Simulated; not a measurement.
# CoO: which moments are parallel?

CoO, trigonal, space group R3m (No. 160). Collinear spins, PBEsol+U. Red arrows stand for moments up, blue ones for moments down; the arrows' direction in space is only a way to draw them. Other atoms are drawn small. Thin lines mark a cell that repeats in the calculation.

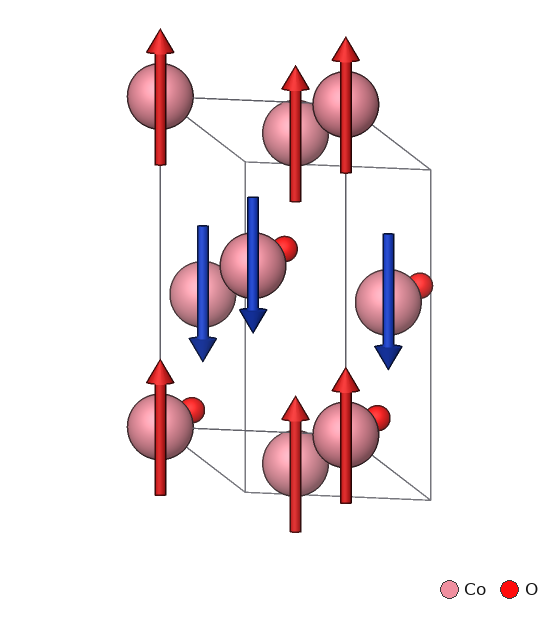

The Co atoms carry 2.33 μB each, as the program attributes them to the atoms. Weaker moments, up to 0.11 μB on O, have no arrow. Counted once each, as many moments point up as down, so the order is antiferromagnetic; the picture shows some atoms more than once. Seen from any one Co atom, of the 6 Co at 3.16 Å, 4 are parallel and 2 antiparallel; of the 6 Co at 3.20 Å, 2 are parallel and 4 antiparallel; all six Co at 4.50 Å are antiparallel. One run doesn't tell whether another order has a lower energy.

Cost of the run (SCF, PBEsol+U, spin-polarised, CoO, 8 atoms, k-mesh 10×5×10, cutoff 420 eV): 66 s of wall time on 4 threads of Arm Neoverse V1, shared host.
